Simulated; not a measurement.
# Al2H2 (singlet): correlated methods under varied settings at scale of all distances = 0.889

Aim: run Al2H2 (singlet) at one geometry under a spread of methods and options, and see what each costs and gives.

Program: an electronic-structure code, Gaussian basis. Level of theory: the settings change from run to run. These are calculated values, not measurements.

8 further runs of the same task are left out: 6 that didn't finish, 2 set aside as unsound or not needed.

**1. The system**

The geometry derives from a PBE0/def2-TZVP stationary point (not a proven minimum). All distances are scaled together.

4 atoms, charge 0, spin multiplicity 1.

Atoms are counted from 1 here; the program's logs count them from 0.

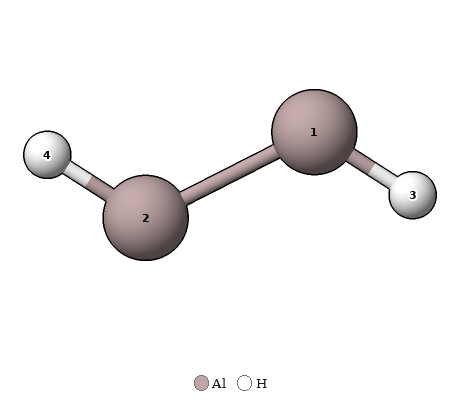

The geometry (aluminium light grey, hydrogen white); atoms are numbered from 1 in the order of the file.

**2. CASSCF(2,3)/6-31G**

in.yaml reads:

```yaml
crystal:
  periodic: [false, false, false]
  atoms:
    - {symbol: Al, position_ang: [0.000000, -0.136465, 1.163158]}
    - {symbol: Al, position_ang: [0.000000, 0.136465, -1.163158]}
    - {symbol: H, position_ang: [0.000000, 1.016925, 2.029157]}
    - {symbol: H, position_ang: [0.000000, -1.016925, -2.029157]}
basis:
  gaussian: {orbitals: 6-31G}
correlation: {active_space: {window: {electrons: 2, orbitals: 3}}}
accuracy: high
```

Started as:

```bash
> dft run in.yaml --threads 1 --pin off --events-out ev --progress --plain --max-ram 2393MiB
```

The log of the run:

```text
Functional definition: HF
  name "HF"
  cite "Fock, Z. Phys. 61, 126 (1930) doi:10.1007/BF01340294"
  parent pbe
  exchange = exact_x
  correlation = 0
661 factors; integrals over basis functions are off by at most 2.9e-9 eV
mean field evaluation 1: about -13192.3145 eV, gradient 7.3e0 eV
mean field evaluation 2: about -13192.3192 eV, gradient 7.3e0 eV
mean field evaluation 4: about -13192.7363 eV, gradient 4.1e-1 eV
mean field evaluation 8: about -13192.7383 eV, gradient 6.1e-4 eV
mean field -13192.73832467 eV, -484.8241910724 hartree, gradient 3.3e-8 eV, S^2 0.000000; 0 other end points of the search recorded, 0 dependent functions left out
reference -13192.73832467 eV, -484.8241910724 hartree; 14, 14 occupied and 16, 16 virtual orbitals, 661 factors
state -13193.53966919 eV, -484.8536399403 hartree
1 active orbitals were swapped for others, from the solution at -13193.53505100 eV, -484.8534702251 hartree to that at -13193.53966919 eV, -484.8536399403 hartree; typed "places" are swapped only where nearly empty or full, and so, without "given_window_search", are "orbital_numbers", "shells" and a window whose orbitals a file names under [Active]
Total energy: -13193.53966919 eV, -484.8536399403 hartree
```

It took 0.93 s on 1 thread of Arm Neoverse V1, shared host.

From the report: 9 determinants; active occupations 1.77, 0.21, 0.02.

**3. BCCD(T)/def2-SVPD**

in.yaml: that of step 2 with these lines changed.

```diff
@@ -8,4 +8,5 @@
 basis:
-  gaussian: {orbitals: 6-31G}
-correlation: {active_space: {window: {electrons: 2, orbitals: 3}}}
-accuracy: high
+  gaussian: {orbitals: def2-SVPD}
+magnetization: {spin_polarized: false}
+hamiltonian: {xc: {name: PBE}}
+correlation: {method: bccd_t, electrons: outside_noble_gas}
```

Launched as before.

The log of the run:

```text
Functional definition: PBE
  name "PBE"
  cite "Perdew, Burke & Ernzerhof, Phys. Rev. Lett. 77, 3865 (1996) doi:10.1103/PhysRevLett.77.3865"
  parent pbe
  parameter kappa = 0.804
  parameter beta = 0.06672455060314922
  exchange = pbe_x(kappa = kappa, mu = beta*pi^2/3)
  correlation = pbe_c(beta = beta)
582 factors; integrals over basis functions are off by at most 9.4e-4 eV
mean field evaluation 1: about -13210.2267 eV, gradient 1.6e1 eV
mean field evaluation 2: about -13210.2230 eV, gradient 1.6e1 eV
mean field evaluation 4: about -13211.4524 eV, gradient 6.5e-1 eV
mean field evaluation 8: about -13211.4546 eV, gradient 9.6e-3 eV
mean field evaluation 16: about -13209.0723 eV, gradient 5.9e0 eV
mean field -13211.45457018 eV, -485.5120004085 hartree, gradient 2.8e-6 eV, S^2 0.000000; 1 other end points of the search recorded, 0 dependent functions left out; unrestricted orbitals would lower it
mean field evaluation 32: about -13190.5083 eV, gradient 2.8e-1 eV
10 core orbitals not correlated: weight in the atoms' cores, before any rotation towards them, 1.000 or more for the frozen orbitals, at most 0.000 for the correlated occupied ones
reference -13189.66320755 eV, -484.7111826026 hartree; 4, 4 occupied and 50, 50 virtual orbitals, 582 factors
second order -3.62287096 eV of doubles, -0.21660987 eV of singles
cycle   1  -4.40715263 eV  change   -5.7e-1 eV  update   8.2e-2
cycle   2  -4.66783246 eV  change   -2.6e-1 eV  update   3.7e-2
cycle   3  -4.70731360 eV  change   -3.9e-2 eV  update   1.5e-2
cycle   4  -4.70728958 eV  change    2.4e-5 eV  update   6.4e-3
cycle   5  -4.70616391 eV  change    1.1e-3 eV  update   2.1e-3
cycle   6  -4.70569170 eV  change    4.7e-4 eV  update   9.9e-4
cycle   7  -4.70588963 eV  change   -2.0e-4 eV  update   4.4e-4
cycle   8  -4.70598056 eV  change   -9.1e-5 eV  update   1.9e-4
cycle   9  -4.70594430 eV  change    3.6e-5 eV  update   8.8e-5
cycle  10  -4.70593512 eV  change    9.2e-6 eV  update   3.5e-5
cycle  11  -4.70594878 eV  change   -1.4e-5 eV  update   1.5e-5
cycle  12  -4.70595499 eV  change   -6.2e-6 eV  update   6.6e-6
perturbative correction -0.17603516 eV, -0.0064691727 hartree
Total energy: -13194.54519770 eV, -484.8905924314 hartree
```

Wall time 2.7 s (1 thread of Arm Neoverse V1, shared host).

From the report: correlation -4.8820 eV; largest double amplitude 0.18.

**4. MRCISD+Q(relaxed)(2,6)/6-31G**

in.yaml: that of step 3 with these lines changed.

```diff
@@ -8,5 +8,5 @@
 basis:
-  gaussian: {orbitals: def2-SVPD}
-magnetization: {spin_polarized: false}
-hamiltonian: {xc: {name: PBE}}
-correlation: {method: bccd_t, electrons: outside_noble_gas}
+  gaussian: {orbitals: 6-31G}
+correlation: {method: fic_mrcisd_q_relaxed, electrons: outside_noble_gas, active_space: {window: {electrons: 2, orbitals: 6}, states: [{multiplicity: 1, weights: [0.5, 1]}], root: 1}}
+accuracy: high
+scf: {lower_state_search: off}
```

Same command.

The log of the run:

```text
Functional definition: HF
  name "HF"
  cite "Fock, Z. Phys. 61, 126 (1930) doi:10.1007/BF01340294"
  parent pbe
  exchange = exact_x
  correlation = 0
these checks for a lower state are left out or cut short: stability, starts, cluster_reference, orbital_swaps, neighbouring_geometries, increment
661 factors; integrals over basis functions are off by at most 2.9e-9 eV
mean field evaluation 1: about -13192.3145 eV, gradient 7.3e0 eV
mean field evaluation 2: about -13192.3192 eV, gradient 7.3e0 eV
mean field evaluation 4: about -13192.7363 eV, gradient 4.1e-1 eV
mean field evaluation 8: about -13192.7383 eV, gradient 6.1e-4 eV
mean field -13192.73832467 eV, -484.8241910724 hartree, gradient 3.3e-8 eV, S^2 0.000000; 0 other end points of the search recorded, 0 dependent functions left out
reference -13192.73832467 eV, -484.8241910724 hartree; 14, 14 occupied and 16, 16 virtual orbitals, 661 factors
state -13193.51868614 eV, -484.8528688273 hartree
state -13192.35083874 eV, -484.8099512272 hartree
contracted CI cycle   1: correlation 0.00000000 eV, 0.0000000000 hartree, residual 8.15e0 eV
contracted CI cycle   2: correlation -1.73583572 eV, -0.0637907860 hartree, residual 1.51e0 eV
contracted CI cycle   3: correlation -1.81778838 eV, -0.0668024908 hartree, residual 5.92e-1 eV
contracted CI cycle   4: correlation -1.83055849 eV, -0.0672717839 hartree, residual 2.41e-1 eV
contracted CI cycle   5: correlation -1.83275888 eV, -0.0673526467 hartree, residual 9.16e-2 eV
contracted CI cycle   6: correlation -1.83307210 eV, -0.0673641571 hartree, residual 3.67e-2 eV
contracted CI cycle   7: correlation -1.83312990 eV, -0.0673662812 hartree, residual 1.27e-2 eV
contracted CI cycle   8: correlation -1.83313611 eV, -0.0673665095 hartree, residual 4.02e-3 eV
contracted CI cycle   9: correlation -1.83313675 eV, -0.0673665328 hartree, residual 1.53e-3 eV
contracted CI cycle  10: correlation -1.83313685 eV, -0.0673665366 hartree, residual 6.12e-4 eV
contracted CI cycle  11: correlation -1.83313686 eV, -0.0673665371 hartree, residual 2.89e-4 eV
contracted CI cycle  12: correlation -1.83313686 eV, -0.0673665372 hartree, residual 1.27e-4 eV
contracted CI cycle  13: correlation -1.83313687 eV, -0.0673665373 hartree, residual 4.15e-5 eV
contracted CI cycle  14: correlation -1.83313687 eV, -0.0673665373 hartree, residual 1.27e-5 eV
contracted CI cycle  15: correlation -1.83313687 eV, -0.0673665373 hartree, residual 4.16e-6 eV
contracted CI cycle  16: correlation -1.83313687 eV, -0.0673665373 hartree, residual 1.44e-6 eV
state -13193.51868614 eV, -484.8528688273 hartree; corrected -13195.47248493 eV, -484.9246696085 hartree
contracted CI cycle   1: correlation 0.00000000 eV, 0.0000000000 hartree, residual 8.28e0 eV
contracted CI cycle   2: correlation -1.88038772 eV, -0.0691029742 hartree, residual 1.59e0 eV
contracted CI cycle   3: correlation -1.97409861 eV, -0.0725467859 hartree, residual 5.91e-1 eV
contracted CI cycle   4: correlation -1.98897476 eV, -0.0730934741 hartree, residual 2.41e-1 eV
contracted CI cycle   5: correlation -1.99138628 eV, -0.0731820962 hartree, residual 8.09e-2 eV
contracted CI cycle   6: correlation -1.99166110 eV, -0.0731921953 hartree, residual 2.80e-2 eV
contracted CI cycle   7: correlation -1.99169186 eV, -0.0731933259 hartree, residual 8.61e-3 eV
contracted CI cycle   8: correlation -1.99169479 eV, -0.0731934336 hartree, residual 3.00e-3 eV
contracted CI cycle   9: correlation -1.99169512 eV, -0.0731934455 hartree, residual 1.07e-3 eV
contracted CI cycle  10: correlation -1.99169516 eV, -0.0731934472 hartree, residual 3.60e-4 eV
contracted CI cycle  11: correlation -1.99169517 eV, -0.0731934474 hartree, residual 1.36e-4 eV
contracted CI cycle  12: correlation -1.99169517 eV, -0.0731934474 hartree, residual 5.65e-5 eV
contracted CI cycle  13: correlation -1.99169517 eV, -0.0731934474 hartree, residual 2.01e-5 eV
contracted CI cycle  14: correlation -1.99169517 eV, -0.0731934474 hartree, residual 6.81e-6 eV
contracted CI cycle  15: correlation -1.99169517 eV, -0.0731934474 hartree, residual 2.45e-6 eV
contracted CI cycle  16: correlation -1.99169517 eV, -0.0731934474 hartree, residual 9.03e-7 eV
state -13192.35083874 eV, -484.8099512272 hartree; corrected -13194.50351190 eV, -484.8890605065 hartree
Total energy: -13194.50351190 eV, -484.8890605065 hartree
Checks for a lower state left out: stability, starts, cluster_reference, orbital_swaps, neighbouring_geometries, increment
```

Run time: 2.6 s. Hardware: 1 thread of Arm Neoverse V1, shared host.

From the report: 10 determinants; active occupations (of the averaged states) 1.22, 0.63, 0.11, 0.04, 0.00, 0.00.

**5. BCCD on UHF/cc-pVDZ**

in.yaml reads:

```yaml
crystal:
  periodic: [false, false, false]
  atoms:
    - {symbol: Al, position_ang: [0.000000, -0.136465, 1.163158]}
    - {symbol: Al, position_ang: [0.000000, 0.136465, -1.163158]}
    - {symbol: H, position_ang: [0.000000, 1.016925, 2.029157]}
    - {symbol: H, position_ang: [0.000000, -1.016925, -2.029157]}
basis:
  gaussian: {orbitals: cc-pVDZ, fitting: {mean_field: def2-universal-jkfit}}
magnetization: {spin_polarized: true, initial_magnetization: 0}
correlation: {method: bccd, electrons: outside_noble_gas}
output: {forces: true}
```

The command is unchanged.

The log of the run:

```text
Functional definition: HF
  name "HF"
  cite "Fock, Z. Phys. 61, 126 (1930) doi:10.1007/BF01340294"
  parent pbe
  exchange = exact_x
  correlation = 0
292 factors; integrals over basis functions are off by at most 3.3e-1 eV
mean field evaluation 1: about -13193.8870 eV, gradient 6.1e0 eV
mean field evaluation 2: about -13194.3478 eV, gradient 1.7e0 eV
mean field evaluation 4: about -13194.4009 eV, gradient 9.6e-2 eV
mean field evaluation 8: about -13194.5264 eV, gradient 8.4e-1 eV
mean field evaluation 16: about -13194.6383 eV, gradient 3.5e-2 eV
mean field evaluation 32: about -13194.3984 eV, gradient 3.2e-1 eV
mean field evaluation 64: about -13194.7748 eV, gradient 1.2e-1 eV
mean field evaluation 96: about -13194.6339 eV, gradient 2.3e-1 eV
mean field evaluation 128: about -13194.2598 eV, gradient 4.6e-1 eV
mean field evaluation 160: about -13192.2677 eV, gradient 1.5e0 eV
mean field evaluation 192: about -13191.6372 eV, gradient 5.1e-3 eV
mean field evaluation 224: about -13191.6342 eV, gradient 3.6e-2 eV
mean field evaluation 256: about -13191.6339 eV, gradient 8.8e-2 eV
mean field evaluation 288: about -13194.3136 eV, gradient 9.3e-4 eV
mean field evaluation 320: about -13192.0503 eV, gradient 2.8e-2 eV
mean field evaluation 352: about -13191.2022 eV, gradient 1.9e-1 eV
mean field -13194.77932128 eV, -484.8991963145 hartree, gradient 3.8e-6 eV, S^2 0.708225; 21 other end points of the search recorded, 0 dependent functions left out
determinant -13194.77932128 eV, -484.8991963145 hartree, with singles and doubles -13198.59822568 eV, -485.0395384624 hartree
determinant -13194.31362825 eV, -484.8820824111 hartree, with singles and doubles -13198.01182490 eV, -485.0179886315 hartree
determinant -13192.22481389 eV, -484.8053198994 hartree, with singles and doubles -13197.04343006 eV, -484.9824007774 hartree
determinant -13192.05032151 eV, -484.7989074226 hartree, with singles and doubles -13196.28338612 eV, -484.9544696778 hartree
determinant -13191.63719162 eV, -484.7837251791 hartree, with singles and doubles -13195.46647685 eV, -484.9244488160 hartree
determinant -13191.63426457 eV, -484.7836176122 hartree, with singles and doubles -13195.97162463 eV, -484.9430126544 hartree
10 core orbitals not correlated: weight in the atoms' cores, before any rotation towards them, 1.000 or more for the frozen orbitals, at most 0.000 for the correlated occupied ones
reference -13194.77932128 eV, -484.8991963145 hartree; 4, 4 occupied and 32, 32 virtual orbitals, 292 factors
second order -2.65469047 eV of doubles, -0.00000000 eV of singles
cycle   1  -3.92680801 eV  change   -1.1e-1 eV  update   6.5e-2
cycle   2  -3.88267672 eV  change    4.4e-2 eV  update   3.0e-2
cycle   3  -3.86378411 eV  change    1.9e-2 eV  update   2.1e-2
cycle   4  -3.87119108 eV  change   -7.4e-3 eV  update   1.5e-2
cycle   5  -3.88647933 eV  change   -1.5e-2 eV  update   1.0e-2
cycle   6  -3.89192645 eV  change   -5.4e-3 eV  update   6.1e-3
cycle   7  -3.89180410 eV  change    1.2e-4 eV  update   3.9e-3
cycle   8  -3.88813828 eV  change    3.7e-3 eV  update   2.1e-3
cycle   9  -3.88731885 eV  change    8.2e-4 eV  update   7.5e-4
cycle  10  -3.88710636 eV  change    2.1e-4 eV  update   3.0e-4
cycle  11  -3.88723929 eV  change   -1.3e-4 eV  update   1.3e-4
cycle  12  -3.88720360 eV  change    3.6e-5 eV  update   5.9e-5
cycle  13  -3.88714175 eV  change    6.2e-5 eV  update   2.5e-5
cycle  14  -3.88716323 eV  change   -2.1e-5 eV  update   1.0e-5
cycle  15  -3.88716328 eV  change   -5.0e-8 eV  update   5.0e-6
cycle  16  -3.88716239 eV  change    8.8e-7 eV  update   2.3e-6
cycle  17  -3.88716242 eV  change   -3.2e-8 eV  update   1.4e-6
cycle  18  -3.88716303 eV  change   -6.0e-7 eV  update   8.0e-7
cycle  19  -3.88716344 eV  change   -4.2e-7 eV  update   2.9e-7
cycle  20  -3.88716357 eV  change   -1.2e-7 eV  update   1.5e-7
cycle  21  -3.88716385 eV  change   -2.8e-7 eV  update   8.1e-8
cycle  22  -3.88716396 eV  change   -1.1e-7 eV  update   5.0e-8
the calculation of the forces begins
Total energy: -13198.66648524 eV, -485.0420469551 hartree
Atom 0 at     0.000000    -0.136465     1.163158 Å, force     0.000000    -2.230596     0.553045 eV/Å
Atom 1 at     0.000000     0.136465    -1.163158 Å, force    -0.000000     2.230597    -0.553045 eV/Å
Atom 2 at     0.000000     1.016925     2.029157 Å, force    -0.000000     2.212547     1.937745 eV/Å
Atom 3 at     0.000000    -1.016925    -2.029157 Å, force    -0.000000    -2.212547    -1.937745 eV/Å
Dipole moment:     0.000000     0.000000    -0.000000 e Å
```

It took 6 s on 1 thread of Arm Neoverse V1, shared host.

From the report: ⟨S²⟩ of the determinant 0.708 (pure singlet: 0.00); correlation -3.8872 eV; largest double amplitude 0.22. The determinant is far from a pure spin state, so its energy mixes those of several spin states (harmless only where they are near-degenerate, as at dissociation).

**6. CASCI(8,5)/6-31G**

in.yaml reads:

```yaml
crystal:
  periodic: [false, false, false]
  atoms:
    - {symbol: Al, position_ang: [0.000000, -0.136465, 1.163158]}
    - {symbol: Al, position_ang: [0.000000, 0.136465, -1.163158]}
    - {symbol: H, position_ang: [0.000000, 1.016925, 2.029157]}
    - {symbol: H, position_ang: [0.000000, -1.016925, -2.029157]}
basis:
  gaussian: {orbitals: 6-31G}
correlation: {active_space: {window: {electrons: 8, orbitals: 5}, fixed_orbitals: true, states: [{multiplicity: 1, weights: [0.5, 1, 1]}], root: 1}}
output: {forces: true}
```

Same command.

The log of the run:

```text
Functional definition: HF
  name "HF"
  cite "Fock, Z. Phys. 61, 126 (1930) doi:10.1007/BF01340294"
  parent pbe
  exchange = exact_x
  correlation = 0
609 factors; integrals over basis functions are off by at most 1.5e-7 eV
mean field evaluation 1: about -13192.3149 eV, gradient 7.3e0 eV
mean field evaluation 2: about -13192.3193 eV, gradient 7.3e0 eV
mean field evaluation 4: about -13192.7362 eV, gradient 4.1e-1 eV
mean field evaluation 8: about -13192.7383 eV, gradient 5.5e-4 eV
mean field -13192.73832462 eV, -484.8241910705 hartree, gradient 3.5e-6 eV, S^2 0.000000; 0 other end points of the search recorded, 0 dependent functions left out
reference -13192.73832462 eV, -484.8241910705 hartree; 14, 14 occupied and 16, 16 virtual orbitals, 609 factors
state -13192.83751377 eV, -484.8278362047 hartree
state -13191.77840655 eV, -484.7889147323 hartree
state -13190.23899317 eV, -484.7323423338 hartree
the calculation of the forces begins
Total energy: -13191.77840655 eV, -484.7889147323 hartree
Atom 0 at     0.000000    -0.136465     1.163158 Å, force     0.000000    -1.017824    -0.936777 eV/Å
Atom 1 at     0.000000     0.136465    -1.163158 Å, force    -0.000000     1.017824     0.936777 eV/Å
Atom 2 at     0.000000     1.016925     2.029157 Å, force    -0.000000     1.929524     2.560246 eV/Å
Atom 3 at     0.000000    -1.016925    -2.029157 Å, force    -0.000000    -1.929524    -2.560246 eV/Å
Dipole moment:    -0.000000    -0.000000     0.000000 e Å
```

Wall time 0.69 s (1 thread of Arm Neoverse V1, shared host).

From the report: 9 determinants; active occupations (of the averaged states) 2.00, 2.00, 1.98, 1.20, 0.82.

**7. MRCISD+Q(6,3)/6-31G**

in.yaml: that of step 6 with these lines changed.

```diff
@@ -9,3 +9,3 @@
   gaussian: {orbitals: 6-31G}
-correlation: {active_space: {window: {electrons: 8, orbitals: 5}, fixed_orbitals: true, states: [{multiplicity: 1, weights: [0.5, 1, 1]}], root: 1}}
-output: {forces: true}
+correlation: {method: fic_mrcisd_q, electrons: outside_noble_gas, active_space: {window: {electrons: 6, orbitals: 3}}}
+scf: {lower_state_search: light}
```

Same command.

The log of the run:

```text
Functional definition: HF
  name "HF"
  cite "Fock, Z. Phys. 61, 126 (1930) doi:10.1007/BF01340294"
  parent pbe
  exchange = exact_x
  correlation = 0
340 factors; integrals over basis functions are off by at most 1.3e-4 eV
mean field evaluation 1: about -13192.3153 eV, gradient 7.3e0 eV
mean field evaluation 2: about -13192.3194 eV, gradient 7.3e0 eV
mean field evaluation 4: about -13192.7358 eV, gradient 4.1e-1 eV
mean field evaluation 8: about -13192.7382 eV, gradient 5.0e-4 eV
mean field -13192.73818189 eV, -484.8241858255 hartree, gradient 3.2e-6 eV, S^2 0.000000; 0 other end points of the search recorded, 0 dependent functions left out; unrestricted orbitals would lower it
reference -13192.73818189 eV, -484.8241858255 hartree; 14, 14 occupied and 16, 16 virtual orbitals, 340 factors
state -13192.73818189 eV, -484.8241858255 hartree
contracted CI cycle   1: correlation 0.00000000 eV, 0.0000000000 hartree, residual 8.76e0 eV
contracted CI cycle   2: correlation -2.27654686 eV, -0.0836615540 hartree, residual 1.69e0 eV
contracted CI cycle   3: correlation -2.42593699 eV, -0.0891515401 hartree, residual 7.45e-1 eV
contracted CI cycle   4: correlation -2.44968668 eV, -0.0900243249 hartree, residual 3.31e-1 eV
contracted CI cycle   5: correlation -2.45377657 eV, -0.0901746258 hartree, residual 1.43e-1 eV
contracted CI cycle   6: correlation -2.45444517 eV, -0.0901991964 hartree, residual 5.08e-2 eV
contracted CI cycle   7: correlation -2.45453470 eV, -0.0902024865 hartree, residual 2.10e-2 eV
contracted CI cycle   8: correlation -2.45455171 eV, -0.0902031116 hartree, residual 1.12e-2 eV
contracted CI cycle   9: correlation -2.45455769 eV, -0.0902033314 hartree, residual 6.95e-3 eV
contracted CI cycle  10: correlation -2.45455960 eV, -0.0902034017 hartree, residual 2.97e-3 eV
contracted CI cycle  11: correlation -2.45455990 eV, -0.0902034126 hartree, residual 1.07e-3 eV
state -13192.73818189 eV, -484.8241858255 hartree; corrected -13195.51370707 eV, -484.9261844945 hartree
WARN: 3 active orbitals are nearly empty or full. The corrections depend on them more than the energy does, and are more stable in an active space without them
Total energy: -13195.51370707 eV, -484.9261844945 hartree
```

Wall time 0.51 s (1 thread of Arm Neoverse V1, shared host).

From the report: 1 determinant; active occupations 2.00, 2.00, 2.00. The report marks this result as in doubt.

(Part 1 of 2 ends here.)
